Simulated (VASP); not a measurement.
Dielectric calculation of ScAlN2 (part 1 of 2)

The run: dielectric calculation of ScAlN2 (8 atoms in the cell). Method and program: Kohn-Sham DFT of a periodic cell, PBE, VASP PAW PBE potentials, recommended, no spin polarisation (VASP 6.6.1).

The structure derives from a Materials Project entry. It belongs to a series of runs on one base structure; here: grid = ENCUT=350 k=6x6x6 EDIFF=0.0001 PREC=Accurate LREAL=False SIGMA=0.01.

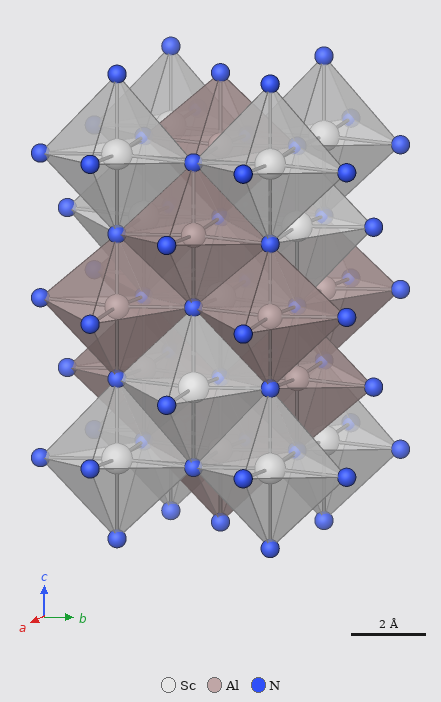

Figure 1. The structure as given in the input (polyhedral view of the cell 2 times as large as that of the calculation, set on its symmetry axes, seen slightly off an axis; polyhedra are completed across the faces of the cell). An atom can appear more than once, as a periodic image.

## INCAR
```
PREC = Accurate
ENCUT = 350
EDIFF = 1E-4
ISMEAR = 0
SIGMA = 0.01
LREAL = F
LASPH = T
NELM = 100
ALGO = Normal
ISIF = 2
LWAVE = F
LCHARG = F
GGA = PE
LEPSILON = T
```

## KPOINTS
```
Automatic mesh
0
Gamma
  6 6 6
```

## POSCAR
```
ScAlN2
1.0
   -2.1994840000      2.1994840000      4.1986215000
    2.1994840000     -2.1994840000      4.1986215000
    2.1994840000      2.1994840000     -4.1986215000
Sc Al N
2 2 4
Direct
    0.0000000000      0.0000000000      0.0000000000
    0.7500000000      0.2500000000      0.5000000000
    0.5000000000      0.5000000000      0.0000000000
    0.2500000000      0.7500000000      0.5000000000
    0.7375140000      0.7375140000      0.0000000000
    0.0124860000      0.5124860000      0.5000000000
    0.2624860000      0.2624860000      0.0000000000
    0.4875140000      0.9875140000      0.5000000000
```

Launch command:
```bash
cat potpaw_PBE.64/Sc_sv/POTCAR potpaw_PBE.64/Al/POTCAR potpaw_PBE.64/N/POTCAR > POTCAR
mpirun -np 1 vasp_std > vasp.out
```

## OSZICAR
```
N       E                     dE             d eps       ncg     rms          rms(c)
DAV:   1     0.536308627680E+03    0.53631E+03   -0.17121E+04  1764   0.127E+03
DAV:   2     0.138378277588E+02   -0.52247E+03   -0.51248E+03  2180   0.537E+02
DAV:   3    -0.725088029956E+02   -0.86347E+02   -0.80954E+02  2990   0.174E+02
DAV:   4    -0.772029478419E+02   -0.46941E+01   -0.46662E+01  2736   0.415E+01
DAV:   5    -0.772795351898E+02   -0.76587E-01   -0.76363E-01  2755   0.682E+00    0.237E+01
DAV:   6    -0.648172688205E+02    0.12462E+02   -0.68243E+01  2616   0.581E+01    0.991E+00
DAV:   7    -0.649171029531E+02   -0.99834E-01   -0.33226E+00  2720   0.129E+01    0.652E+00
DAV:   8    -0.648444564209E+02    0.72647E-01   -0.62180E-01  2496   0.517E+00    0.124E+00
DAV:   9    -0.648223307601E+02    0.22126E-01   -0.71684E-02  2632   0.145E+00    0.587E-01
DAV:  10    -0.648200225959E+02    0.23082E-02   -0.17459E-02  2614   0.107E+00    0.139E-01
[... 85 further cycles ...]
RMM:   1    -0.546908918857E+00   -0.54691E+00   -0.58987E+00  1803   0.629E+01
RMM:   2    -0.143116609465E+01   -0.88426E+00    0.76394E-01  2794   0.633E+00    0.163E+00
RMM:   3    -0.157017633068E+01   -0.13901E+00   -0.23254E-01  2673   0.458E+00    0.100E+00
RMM:   4    -0.166372125682E+01   -0.93545E-01   -0.19919E-01  3011   0.222E+00    0.596E-01
RMM:   5    -0.171530271623E+01   -0.51581E-01   -0.58045E-02  3226   0.127E+00    0.257E-01
RMM:   6    -0.172713855333E+01   -0.11836E-01   -0.19047E-02  3128   0.694E-01    0.759E-02
RMM:   7    -0.172797504588E+01   -0.83649E-03   -0.31431E-03  3227   0.305E-01    0.801E-02
RMM:   8    -0.172968737009E+01   -0.17123E-02   -0.92007E-04  3163   0.171E-01    0.835E-03
RMM:   9    -0.173015029635E+01   -0.46293E-03   -0.21095E-04  3330   0.686E-02    0.188E-02
RMM:  10    -0.173007618735E+01    0.74109E-04   -0.22088E-05  2709   0.317E-02    0.751E-03
```

## Parts of OUTCAR
```
PREC = Accurate
   ENCUT = 350
   EDIFF = 1E-4
   ISMEAR = 0
   LREAL = F
   LASPH = T
   NELM = 100
   ISIF = 2
   GGA = PE
   LEPSILON = T

 Found     30 irreducible k-points:

 Following reciprocal coordinates:
            Coordinates               Weight
  0.000000  0.000000  0.000000      1.000000
  0.166667  0.000000 -0.000000      8.000000
  0.333333  0.000000  0.000000      8.000000
  0.500000 -0.000000  0.000000      4.000000
  0.166667  0.166667  0.000000      8.000000
  0.333333  0.166667 -0.000000     16.000000
   k-points           NKPTS =     30   k-points in BZ     NKDIM =     30   number of bands    NBANDS=     29
   number of dos      NEDOS =    301   number of ions     NIONS =      8
   total plane-waves  NPLWV =  32768
   dimension x,y,z NGX =    32 NGY =   32 NGZ =   32
   dimension x,y,z NGXF=    64 NGYF=   64 NGZF=   64
   ions per type =               2   2   4
   NGX,Y,Z   is equivalent  to a cutoff of  10.18, 10.18, 10.18 a.u.
   NGXF,Y,Z  is equivalent  to a cutoff of  20.36, 20.36, 20.36 a.u.
 SYSTEM =  unknown system
   PREC   = accura    normal or accurate (medium, high low for compatibility)
   ISTART =      0    job   : 0-new  1-cont  2-samecut
   ICHARG =      2    charge: 1-file 2-atom 10-const
   ISPIN  =      1    spin polarized calculation?
   LNONCOLLINEAR =      F non collinear calculations
   LSORBIT =      F    spin-orbit coupling
   LASPH  =      T    aspherical Exc in radial PAW
   ENCUT  =  350.0 eV  25.72 Ry    5.07 a.u.   7.97  7.97  7.97*2*pi/ulx,y,z
   NELM   =    100;   NELMIN=  2; NELMDL= -5     # of ELM steps
   EDIFF  = 0.1E-03   stopping-criterion for ELM
   LREAL  =      F    real-space projection
   EDIFFG = 0.1E-02   stopping-criterion for IOM
   NSW    =      0    number of steps for IOM
   IBRION =     -1    ionic relax: 0-MD 1-quasi-New 2-CG
   NFREE  =      0    steps in history (QN), initial steepest desc. (CG)
   ISIF   =      2    stress and relaxation
   ISYM   =      2    0-nonsym 1-usesym 2-fastsym
   POTIM  = 0.5000    time-step for ionic-motion
   TEBEG  =    0.0;   TEEND  =   0.0 temperature during run
   PSTRESS=    0.0 pullay stress
   NELECT =      48.0000    total number of electrons
   NUPDOWN=      -1.0000    fix difference up-down
   EMIN   =  10.00;   EMAX   =-10.00  energy-range for DOS
   EFERMI =   0.00;   METHOD = LEGACY
   ISMEAR =     0;   SIGMA  =   0.01  broadening in eV -4-tet -1-fermi 0-gaus
   EFERMI_NEDOS =   21; number of points for ismear=-14 and -15
   IALGO  =     38    algorithm
   IMIX   =      4    mixing-type and parameters
     AMIX     =   0.40;   BMIX     =  1.00
     AMIX_MAG =   1.60;   BMIX_MAG =  1.00
  volume/ion in A,a.u.               =      10.16        68.54
  Fermi-wavevector in a.u.,A,eV,Ry     =   1.373681  2.595880 25.674176  1.886999
  Thomas-Fermi vector in A             =   2.499176
   LORBIT       =      0    0 simple, 1 ext, 2 COOP (PROOUT), +10 PAW based schemes
   GGA     = PE    functional components
   LHFCALC =     F    Hartree Fock is set to
   AEXX    =    0.0000 exact exchange contribution
   IVDW    =     0    specifies the selected vdW correction
   LEPSILON=     T    determine dielectric tensor
   LRPA    =     F    only Hartree local field effects (RPA)
 non-spin polarized calculation
 Gauss-broadening in eV      SIGMA  =   0.01
  energy-cutoff  :      350.00
  volume of cell :       81.25
 maximum number of plane-waves:      1221
   NGX = 15   NGY = 15   NGZ = 15

--------------------------------------- Ionic step        1  -------------------------------------------

 number of electron      47.9999987 magnetization

 E-fermi :   7.3430     XC(G=0): -11.9304     alpha+bet :-16.7191

 val. band max:        7.2600501615   @ k =   0.0000   0.0000   0.0000
 cond. band min:       8.2303677241   @ k =   0.5000   0.5000   0.5000
 fundamental gap:      0.9703175626
 Fermi energy:         7.3430342376

 k-point     1 :       0.0000    0.0000    0.0000
  band No.  band energies     occupation
      1     -40.8952      2.00000
      2     -40.7887      2.00000
      3     -19.8077      2.00000
      4     -19.6541      2.00000
      5     -19.6541      2.00000
      6     -19.4968      2.00000
      7     -19.4968      2.00000
      8     -19.4411      2.00000
      9      -8.3102      2.00000
     10      -5.8966      2.00000
     11      -5.7727      2.00000
     12      -5.6725      2.00000
     13       2.5437      2.00000
     14       2.6735      2.00000
     15       2.6735      2.00000
     16       3.2175      2.00000
     17       3.2757      2.00000
     18       3.2757      2.00000
     19       4.0524      2.00000
     20       6.0683      2.00000
     21       6.0683      2.00000
     22       6.8268      2.00000
     23       7.2600      2.00000
     24       7.2601      2.00000
     25       8.3274      0.00000
     26      10.1189      0.00000
     27      10.1189      0.00000
     28      11.0239      0.00000
     29      11.1647      0.00000

 k-point     2 :       0.1667    0.0000   -0.0000
  band No.  band energies     occupation
      1     -40.8897      2.00000
      2     -40.7938      2.00000
      3     -19.8102      2.00000
      4     -19.6838      2.00000
      5     -19.6615      2.00000
      6     -19.4981      2.00000
      7     -19.4883      2.00000
      8     -19.4308      2.00000
      9      -8.1007      2.00000
     10      -6.0270      2.00000
     11      -5.7701      2.00000
     12      -5.5786      2.00000
     13       2.0096      2.00000
     14       2.5026      2.00000
     15       2.5669      2.00000
     16       2.7514      2.00000
     17       3.5049      2.00000
     18       4.1526      2.00000
     19       4.6518      2.00000
     20       5.6144      2.00000
     21       5.7675      2.00000
     22       6.1182      2.00000
     23       6.7454      2.00000
     24       7.0166      2.00000
     25       9.0178      0.00000
     26       9.9784      0.00000
     27      10.2207      0.00000
     28      11.4141      0.00000
     29      11.5041      0.00000

 k-point     3 :       0.3333    0.0000    0.0000
  band No.  band energies     occupation
      1     -40.8766      2.00000
      2     -40.8063      2.00000
      3     -19.8171      2.00000
      4     -19.7386      2.00000
      5     -19.6741      2.00000
      6     -19.4920      2.00000
      7     -19.4733      2.00000
      8     -19.4210      2.00000
      9      -7.5418      2.00000
     10      -6.1949      2.00000
     11      -6.0751      2.00000
     12      -5.3328      2.00000
     13       1.7585      2.00000
     14       2.2825      2.00000
     15       2.3873      2.00000
     16       2.6037      2.00000
     17       3.8607      2.00000
     18       4.2808      2.00000
     19       4.6425      2.00000
     20       4.9839      2.00000
     21       5.5087      2.00000
     22       5.5343      2.00000
     23       6.4341      2.00000
     24       6.4877      2.00000
     25       9.6845      0.00000
     26      10.3674      0.00000
     27      10.5856      0.00000
     28      11.7441      0.00000
     29      11.9923      0.00000

 k-point     4 :       0.5000   -0.0000    0.0000
  band No.  band energies     occupation
      1     -40.8678      2.00000
      2     -40.8147      2.00000
      3     -19.8202      2.00000
      4     -19.7665      2.00000
      5     -19.6798      2.00000
      6     -19.4831      2.00000
      7     -19.4666      2.00000
      8     -19.4216      2.00000
      9      -6.8837      2.00000
     10      -6.7317      2.00000
     11      -6.1576      2.00000
     12      -5.2141      2.00000
     13       1.7944      2.00000
     14       2.1955      2.00000
     15       2.5182      2.00000
     16       2.7841      2.00000
     17       3.1859      2.00000
     18       4.0166      2.00000
     19       4.4293      2.00000
     20       4.7418      2.00000
     21       5.6327      2.00000
     22       5.9572      2.00000
     23       6.1262      2.00000
     24       6.2708      2.00000
     25       9.5856      0.00000
     26      11.1488      0.00000
     27      11.2478      0.00000
     28      11.7654      0.00000
     29      11.8599      0.00000
```

The VASP run behind this (8 atoms in its input) took 2.9 min (wall time) on one MPI rank of Intel Xeon 6975P-C (Granite Rapids). The host was shared with other jobs.
